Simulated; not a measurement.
# NH3S (triplet): wave-function methods side by side at distance N1–H4 along a hydrogen transfer = 1.637 Å, cc-pVDZ, part 2 of 2

Gaussian basis; cc-pVDZ, core rule «outside noble gas», up to 6 orbitals frozen. The steps go on from the part before.

## (8) CCSDT(Q) on UHF

The input, in.yaml:

```yaml
crystal:
  periodic: [false, false, false]
  atoms:
    - {symbol: N, position_ang: [-1.991848, -0.011611, -0.018071]}
    - {symbol: H, position_ang: [-2.289128, 0.956222, -0.018071]}
    - {symbol: H, position_ang: [-2.289127, -0.413910, 0.862188]}
    - {symbol: H, position_ang: [-0.354848, -0.011611, -0.018072]}
    - {symbol: S, position_ang: [1.025152, -0.011610, -0.018072]}
basis:
  gaussian: {orbitals: cc-pVDZ}
magnetization: {spin_polarized: true, initial_magnetization: 2}
correlation: {method: ccsdt_q, electrons: outside_noble_gas}
```

Run with:

```
$ dft run in.yaml --threads 1 --pin off --events-out ev --progress --plain --max-ram 2393MiB
```

Output:

```text
Functional definition: HF
  name "HF"
  cite "Fock, Z. Phys. 61, 126 (1930) doi:10.1007/BF01340294"
  parent pbe
  exchange = exact_x
  correlation = 0
882 factors; integrals over basis functions are off by at most 1.8e-7 eV
mean field evaluation 1: about -12338.7457 eV, gradient 2.4e1 eV
mean field evaluation 2: about -12338.7468 eV, gradient 2.4e1 eV
mean field evaluation 4: about -12343.0920 eV, gradient 6.0e0 eV
mean field evaluation 8: about -12344.3213 eV, gradient 2.2e-1 eV
mean field evaluation 16: about -12344.3213 eV, gradient 5.4e-1 eV
mean field evaluation 32: about -12344.3368 eV, gradient 3.2e-2 eV
mean field evaluation 64: about -12344.3224 eV, gradient 1.3e-4 eV
mean field evaluation 96: about -12344.3369 eV, gradient 4.9e-3 eV
mean field evaluation 128: about -12344.3224 eV, gradient 1.8e-3 eV
mean field evaluation 160: about -12340.7053 eV, gradient 3.2e0 eV
mean field evaluation 192: about -12342.2326 eV, gradient 1.0e-3 eV
mean field evaluation 224: about -12344.3369 eV, gradient 2.6e-2 eV
mean field evaluation 256: about -12344.3222 eV, gradient 5.8e-2 eV
mean field evaluation 288: about -12337.1066 eV, gradient 6.4e-1 eV
mean field evaluation 320: about -12344.3369 eV, gradient 1.0e-3 eV
mean field evaluation 352: about -12341.0678 eV, gradient 1.3e0 eV
mean field evaluation 384: about -12342.2347 eV, gradient 5.3e-4 eV
mean field -12344.33694866 eV, -453.6460155711 hartree, gradient 3.3e-9 eV, S^2 2.019830; 12 other end points of the search recorded, 0 dependent functions left out
determinant -12344.33694866 eV, -453.6460155711 hartree, with singles and doubles -12352.58191116 eV, -453.9490123544 hartree
determinant -12344.32237301 eV, -453.6454799260 hartree, with singles and doubles -12352.56778548 eV, -453.9484932450 hartree
determinant -12342.23472486 eV, -453.5687602713 hartree, with singles and doubles -12350.53623718 eV, -453.8738352221 hartree
determinant -12342.23256428 eV, -453.5686808714 hartree, with singles and doubles -12350.54564405 eV, -453.8741809184 hartree
determinant -12341.09852299 eV, -453.5270056229 hartree, with singles and doubles -12349.90411461 eV, -453.8506051463 hartree
determinant -12341.01068166 eV, -453.5237775136 hartree, with singles and doubles -12349.32683250 eV, -453.8293904200 hartree
determinant -12344.33694866 eV, -453.6460155711 hartree, with singles and doubles -12352.58313202 eV, -453.9490572202 hartree
determinant -12344.32237301 eV, -453.6454799260 hartree, with singles and doubles -12352.56896376 eV, -453.9485365463 hartree
6 core orbitals not correlated: weight in the atoms' cores, before any rotation towards them, 1.000 or more for the frozen orbitals, at most 0.000 for the correlated occupied ones
reference -12344.33694866 eV, -453.6460155711 hartree; 8, 6 occupied and 33, 35 virtual orbitals, 882 factors
second order -7.18531182 eV of doubles, -0.00000000 eV of singles
cycle   1  -7.95659985 eV  change   -7.7e-1 eV  update   6.7e-2
cycle   2  -8.33842386 eV  change   -3.8e-1 eV  update   2.6e-2
cycle   3  -8.42712727 eV  change   -8.9e-2 eV  update   1.5e-2
cycle   4  -8.42272530 eV  change    4.4e-3 eV  update   7.2e-3
cycle   5  -8.42692330 eV  change   -4.2e-3 eV  update   4.7e-3
cycle   6  -8.43014501 eV  change   -3.2e-3 eV  update   2.7e-3
cycle   7  -8.43006302 eV  change    8.2e-5 eV  update   1.6e-3
cycle   8  -8.43100826 eV  change   -9.5e-4 eV  update   1.1e-3
cycle   9  -8.43122401 eV  change   -2.2e-4 eV  update   7.5e-4
cycle  10  -8.43036429 eV  change    8.6e-4 eV  update   4.7e-4
cycle  11  -8.43073796 eV  change   -3.7e-4 eV  update   2.5e-4
cycle  12  -8.43093708 eV  change   -2.0e-4 eV  update   1.3e-4
cycle  13  -8.43104957 eV  change   -1.1e-4 eV  update   7.8e-5
cycle  14  -8.43109767 eV  change   -4.8e-5 eV  update   3.9e-5
cycle  15  -8.43107219 eV  change    2.5e-5 eV  update   2.1e-5
cycle  16  -8.43106464 eV  change    7.5e-6 eV  update   1.3e-5
cycle  17  -8.43106477 eV  change   -1.3e-7 eV  update   8.2e-6
cycle  18  -8.43106864 eV  change   -3.9e-6 eV  update   5.2e-6
cycle  19  -8.43107159 eV  change   -3.0e-6 eV  update   3.2e-6
cycle  20  -8.43107222 eV  change   -6.2e-7 eV  update   1.9e-6
cycle  21  -8.43107173 eV  change    4.9e-7 eV  update   1.2e-6
perturbative correction -0.01241840 eV, -0.0004563676 hartree
Total energy: -12352.78043878 eV, -453.9563081099 hartree
```

Run time: 48 s. Hardware: 1 thread of Arm Neoverse V2, shared host; peak memory 0.58 GiB.

From the report: ⟨S²⟩ of the determinant 2.020 (pure triplet: 2.00); correlation -8.4435 eV; T1 0.015; largest double amplitude 0.04.

## (9) CASSCF and MRCISD+Q, 4 electrons in 4 orbitals

Edit in.yaml of step 8 so:

```diff
@@ -10,3 +10,3 @@
   gaussian: {orbitals: cc-pVDZ}
-magnetization: {spin_polarized: true, initial_magnetization: 2}
-correlation: {method: ccsdt_q, electrons: outside_noble_gas}
+magnetization: {spin_polarized: false, initial_magnetization: 2}
+correlation: {method: fic_mrcisd_q, electrons: outside_noble_gas, active_space: {window: {electrons: 4, orbitals: 4}}}
```

The command is unchanged.

Output:

```text
Functional definition: HF
  name "HF"
  cite "Fock, Z. Phys. 61, 126 (1930) doi:10.1007/BF01340294"
  parent pbe
  exchange = exact_x
  correlation = 0
463 factors; integrals over basis functions are off by at most 1.5e-3 eV
mean field evaluation 1: about -12337.2133 eV, gradient 3.8e1 eV
mean field evaluation 2: about -12337.2137 eV, gradient 3.9e1 eV
mean field evaluation 4: about -12338.5155 eV, gradient 2.7e1 eV
mean field evaluation 8: about -12343.7505 eV, gradient 9.5e0 eV
mean field evaluation 16: about -12344.0793 eV, gradient 5.2e-3 eV
mean field evaluation 32: about -12344.0934 eV, gradient 2.8e-3 eV
mean field evaluation 64: about -12342.1262 eV, gradient 6.0e0 eV
mean field evaluation 96: about -12344.0933 eV, gradient 7.9e-2 eV
mean field evaluation 128: about -12341.7084 eV, gradient 2.2e1 eV
mean field evaluation 160: about -12343.7024 eV, gradient 3.5e0 eV
mean field evaluation 192: about -12344.0793 eV, gradient 3.7e-4 eV
mean field -12344.09336293 eV, -453.6370639606 hartree, gradient 4.8e-7 eV, S^2 2.000000; 11 other end points of the search recorded, 0 dependent functions left out
reference -12344.09336293 eV, -453.6370639606 hartree; 14, 12 occupied and 33, 35 virtual orbitals, 463 factors
state -12344.62015413 eV, -453.6564231804 hartree
contracted CI cycle   1: correlation 0.00000000 eV, 0.0000000000 hartree, residual 2.47e1 eV
contracted CI cycle   2: correlation -7.13791583 eV, -0.2623135685 hartree, residual 3.74e0 eV
contracted CI cycle   3: correlation -7.30901619 eV, -0.2686013909 hartree, residual 9.66e-1 eV
contracted CI cycle   4: correlation -7.32184016 eV, -0.2690726628 hartree, residual 2.84e-1 eV
contracted CI cycle   5: correlation -7.32319000 eV, -0.2691222688 hartree, residual 1.12e-1 eV
contracted CI cycle   6: correlation -7.32341522 eV, -0.2691305453 hartree, residual 4.31e-2 eV
contracted CI cycle   7: correlation -7.32344784 eV, -0.2691317440 hartree, residual 1.53e-2 eV
contracted CI cycle   8: correlation -7.32345163 eV, -0.2691318833 hartree, residual 5.79e-3 eV
contracted CI cycle   9: correlation -7.32345221 eV, -0.2691319049 hartree, residual 2.38e-3 eV
contracted CI cycle  10: correlation -7.32345233 eV, -0.2691319090 hartree, residual 1.02e-3 eV
state -12344.62015413 eV, -453.6564231804 hartree; corrected -12352.70120145 eV, -453.9533961915 hartree
state -12344.54200472 eV, -453.6535512423 hartree
contracted CI cycle   1: correlation 0.00000000 eV, 0.0000000000 hartree, residual 2.50e1 eV
contracted CI cycle   2: correlation -7.23949296 eV, -0.2660464593 hartree, residual 3.35e0 eV
contracted CI cycle   3: correlation -7.39405893 eV, -0.2717266539 hartree, residual 7.69e-1 eV
contracted CI cycle   4: correlation -7.40285179 eV, -0.2720497856 hartree, residual 2.02e-1 eV
contracted CI cycle   5: correlation -7.40348204 eV, -0.2720729468 hartree, residual 6.29e-2 eV
contracted CI cycle   6: correlation -7.40354740 eV, -0.2720753487 hartree, residual 2.38e-2 eV
contracted CI cycle   7: correlation -7.40355738 eV, -0.2720757154 hartree, residual 9.18e-3 eV
contracted CI cycle   8: correlation -7.40355895 eV, -0.2720757732 hartree, residual 3.66e-3 eV
contracted CI cycle   9: correlation -7.40355920 eV, -0.2720757824 hartree, residual 1.58e-3 eV
state -12344.54200472 eV, -453.6535512423 hartree; corrected -12352.69280772 eV, -453.9530877277 hartree
state -12344.62015413 eV, -453.6564231804 hartree; corrected -12352.70120145 eV, -453.9533961915 hartree
2 active orbitals were swapped for others, from the solution at -12344.54199311 eV, -453.6535508158 hartree to that at -12344.62014575 eV, -453.6564228724 hartree; typed "places" are swapped only where nearly empty or full, and so, without "given_window_search", are "orbital_numbers", "shells" and a window whose orbitals a file names under [Active]
Total energy: -12352.70120145 eV, -453.9533961915 hartree
```

It took 3.6 s on 1 thread of Arm Neoverse V2, shared host.

From the report: 36 determinants; active occupations 1.98, 1.00, 1.00, 0.02.

## (10) CASSCF and NEVPT2, 4 electrons in 4 orbitals

Edit in.yaml of step 9 so:

```diff
@@ -11,2 +11,2 @@
 magnetization: {spin_polarized: false, initial_magnetization: 2}
-correlation: {method: fic_mrcisd_q, electrons: outside_noble_gas, active_space: {window: {electrons: 4, orbitals: 4}}}
+correlation: {method: sc_nevpt2, electrons: outside_noble_gas, active_space: {window: {electrons: 4, orbitals: 4}}}
```

Launched as before.

Output:

```text
Functional definition: HF
  name "HF"
  cite "Fock, Z. Phys. 61, 126 (1930) doi:10.1007/BF01340294"
  parent pbe
  exchange = exact_x
  correlation = 0
463 factors; integrals over basis functions are off by at most 1.5e-3 eV
mean field evaluation 1: about -12337.2133 eV, gradient 3.8e1 eV
mean field evaluation 2: about -12337.2137 eV, gradient 3.9e1 eV
mean field evaluation 4: about -12338.5155 eV, gradient 2.7e1 eV
mean field evaluation 8: about -12343.7505 eV, gradient 9.5e0 eV
mean field evaluation 16: about -12344.0793 eV, gradient 5.2e-3 eV
mean field evaluation 32: about -12344.0934 eV, gradient 2.8e-3 eV
mean field evaluation 64: about -12342.1262 eV, gradient 6.0e0 eV
mean field evaluation 96: about -12344.0933 eV, gradient 7.9e-2 eV
mean field evaluation 128: about -12341.7084 eV, gradient 2.2e1 eV
mean field evaluation 160: about -12343.7024 eV, gradient 3.5e0 eV
mean field evaluation 192: about -12344.0793 eV, gradient 3.7e-4 eV
mean field -12344.09336293 eV, -453.6370639606 hartree, gradient 4.8e-7 eV, S^2 2.000000; 11 other end points of the search recorded, 0 dependent functions left out
reference -12344.09336293 eV, -453.6370639606 hartree; 14, 12 occupied and 33, 35 virtual orbitals, 463 factors
state -12344.62015413 eV, -453.6564231804 hartree
state -12344.62015413 eV, -453.6564231804 hartree; corrected -12351.55678407 eV, -453.9113396287 hartree
state -12344.54200472 eV, -453.6535512423 hartree
state -12344.54200472 eV, -453.6535512423 hartree; corrected -12351.54861979 eV, -453.9110395969 hartree
state -12344.62015413 eV, -453.6564231804 hartree; corrected -12351.55678407 eV, -453.9113396287 hartree
2 active orbitals were swapped for others, from the solution at -12344.54199311 eV, -453.6535508158 hartree to that at -12344.62014575 eV, -453.6564228724 hartree; typed "places" are swapped only where nearly empty or full, and so, without "given_window_search", are "orbital_numbers", "shells" and a window whose orbitals a file names under [Active]
Total energy: -12351.55678407 eV, -453.9113396287 hartree
```

Run time: 3 s. Hardware: 1 thread of Arm Neoverse V2, shared host.

From the report: 36 determinants; active occupations 1.98, 1.00, 1.00, 0.02.

## (11) CASSCF and NEVPT2, 14 electrons in 11 orbitals

Edit in.yaml of step 10 so:

```diff
@@ -11,2 +11,2 @@
 magnetization: {spin_polarized: false, initial_magnetization: 2}
-correlation: {method: sc_nevpt2, electrons: outside_noble_gas, active_space: {window: {electrons: 4, orbitals: 4}}}
+correlation: {method: sc_nevpt2, electrons: outside_noble_gas, active_space: {window: {electrons: 14, orbitals: 11}, shells: [{species: H, l: s, shell: 1}, {species: "N", l: s, shell: 2}, {species: "N", l: p, shell: 2}, {species: S, l: s, shell: 3}, {species: S, l: p, shell: 3}]}}
```

The command is unchanged.

Output:

```text
Functional definition: HF
  name "HF"
  cite "Fock, Z. Phys. 61, 126 (1930) doi:10.1007/BF01340294"
  parent pbe
  exchange = exact_x
  correlation = 0
882 factors; integrals over basis functions are off by at most 1.8e-7 eV
mean field evaluation 1: about -12337.2133 eV, gradient 3.8e1 eV
mean field evaluation 2: about -12337.2138 eV, gradient 3.9e1 eV
mean field evaluation 4: about -12338.5155 eV, gradient 2.7e1 eV
mean field evaluation 8: about -12343.7505 eV, gradient 9.5e0 eV
mean field evaluation 16: about -12344.0794 eV, gradient 5.2e-3 eV
mean field evaluation 32: about -12344.0935 eV, gradient 2.8e-3 eV
mean field evaluation 64: about -12342.1262 eV, gradient 6.0e0 eV
mean field evaluation 96: about -12344.0934 eV, gradient 7.9e-2 eV
mean field evaluation 128: about -12341.7084 eV, gradient 2.2e1 eV
mean field evaluation 160: about -12343.7025 eV, gradient 3.5e0 eV
mean field evaluation 192: about -12344.0794 eV, gradient 3.7e-4 eV
mean field -12344.09340496 eV, -453.6370655054 hartree, gradient 5.4e-7 eV, S^2 2.000000; 11 other end points of the search recorded, 0 dependent functions left out
reference -12344.09340496 eV, -453.6370655054 hartree; 14, 12 occupied and 33, 35 virtual orbitals, 882 factors
state -12346.01860382 eV, -453.7078152586 hartree
state -12346.01860382 eV, -453.7078152586 hartree; corrected -12351.38625629 eV, -453.9050728483 hartree
Total energy: -12351.38625629 eV, -453.9050728483 hartree
Checks for a lower state left out: starts, orbital_swaps
```

Wall time 8 s (1 thread of Arm Neoverse V2, shared host).

From the report: 54,692 determinants; active occupations 2.00, 2.00, 1.99, 1.98, 1.98, 1.98, 1.00, 1.00, 0.03, 0.02, 0.02.

## (12) How many determinants matter

Natural occupations of the CASSCF valence state about the gap (report; correlated orbitals 4 to 11): 1.978, 1.976, 1.976, 1.002, 1.000, 0.029, 0.024, 0.023. The count of effectively unpaired electrons, Σ n²(2 − n)², is 2.01; a single determinant of this spin has 2.

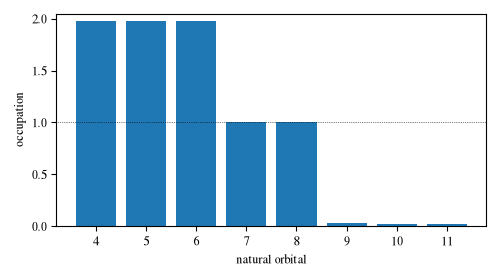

Natural occupations of the CASSCF valence state.

## (13) The ladder

The yardstick is UCCSDT(Q), where the cluster series has nearly closed. Rows without a time come out of other runs: HF, MP2 and CCSD of CCSD(T), CCSDT of CCSDT(Q), CASSCF and MRCISD of the multireference runs.

Differences are taken before rounding.

| method | energy from the lowest RHF (meV) | from UCCSDT(Q) (meV) | time |
| --- | --- | --- | --- |
| RHF | 0.0 | +8687.1 |  |
| UHF | -243.5 | +8443.5 |  |
| RMP2 | -7443.4 | +1243.6 |  |
| UMP2 | -7428.8 | +1258.2 |  |
| CISD | -7769.1 | +918.0 | 4.5 s |
| RCCSD | -8484.6 | +202.5 |  |
| UCCSD | -8489.7 | +197.4 |  |
| RCCSD(T) | -8650.9 | +36.2 | 5.5 s |
| UCCSD(T) | -8651.5 | +35.6 | 6.5 s |
| BCCD(T) | -8651.7 | +35.4 | 6.5 s |
| RCCSDT | -8673.8 | +13.3 |  |
| UCCSDT | -8674.7 | +12.4 |  |
| RCCSDT(Q) | -8686.2 | +0.9 | 54 s |
| UCCSDT(Q) | -8687.1 | 0 | 48 s |
| CASSCF pair | -526.8 | +8160.3 |  |
| NEVPT2 pair | -7463.4 | +1223.7 | 3 s |
| MRCISD pair | -7850.2 | +836.8 |  |
| MRCISD+Q pair | -8607.8 | +79.2 | 3.6 s |
| CASSCF valence | -1925.2 | +6761.8 |  |
| NEVPT2 valence | -7292.9 | +1394.2 | 8 s |

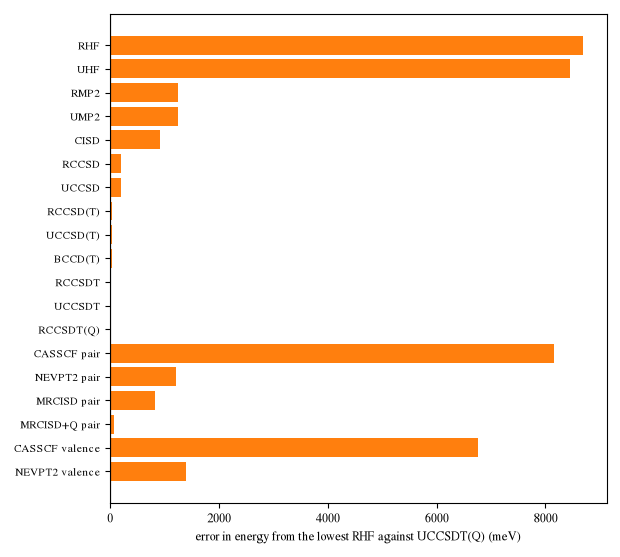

Deviations from UCCSDT(Q), method by method.

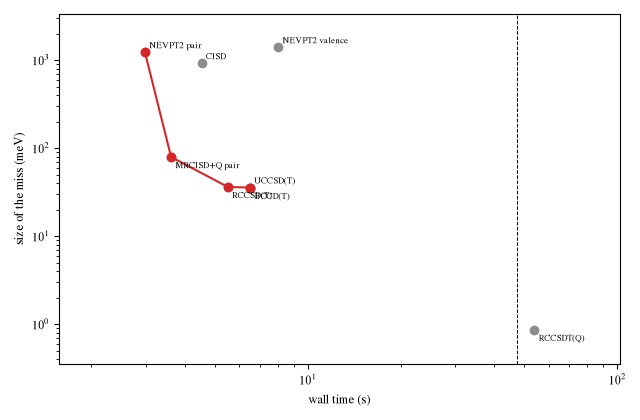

Miss against cost. Red marks the levels that no quicker level drawn beats (of those quicker than the yardstick), and the dashed line is the time of UCCSDT(Q). Times are from a shared host.

## (14) What came out

The summary covers parts 1 to 2.

| quantity | value |
| --- | --- |
| UCCSDT(Q) below the RHF energy | -8.6871 eV |
| RMP2 from UCCSDT(Q) | +1243.6 meV |
| UMP2 from UCCSDT(Q) | +1258.2 meV |
| RCCSD from UCCSDT(Q) | +202.5 meV |
| RCCSD(T) from UCCSDT(Q) | +36.2 meV |
| UCCSD(T) from UCCSDT(Q) | +35.6 meV |
| RCCSDT(Q) from UCCSDT(Q) | +0.9 meV |
| NEVPT2 pair from UCCSDT(Q) | +1223.7 meV |
| MRCISD+Q pair from UCCSDT(Q) | +79.2 meV |
| NEVPT2 valence from UCCSDT(Q) | +1394.2 meV |
| levels within 1 kcal/mol (43 meV) | RCCSD(T), UCCSD(T), BCCD(T), RCCSDT, UCCSDT, RCCSDT(Q) |
| T1 diagnostic | 0.021 |
| effectively unpaired electrons | 2.01 |

**Reading.** RCCSD(T) misses by +36.2 meV, 0.4 % of the correlation energy. One determinant dominates. Of the multireference levels listed MRCISD+Q pair comes nearest in total energy (+79.2 meV), which doesn't show that its space is the better one. These misses are within one basis, not against nature; the frozen cores of restricted and unrestricted runs differ, which can shift their rows.

BCCD(T) reaches 35.4 meV from the reference in 6.5 s, where UCCSDT(Q) took 48 s; the quickest level in the cost chart, NEVPT2 pair, takes 3 s and misses by 1223.7 meV.
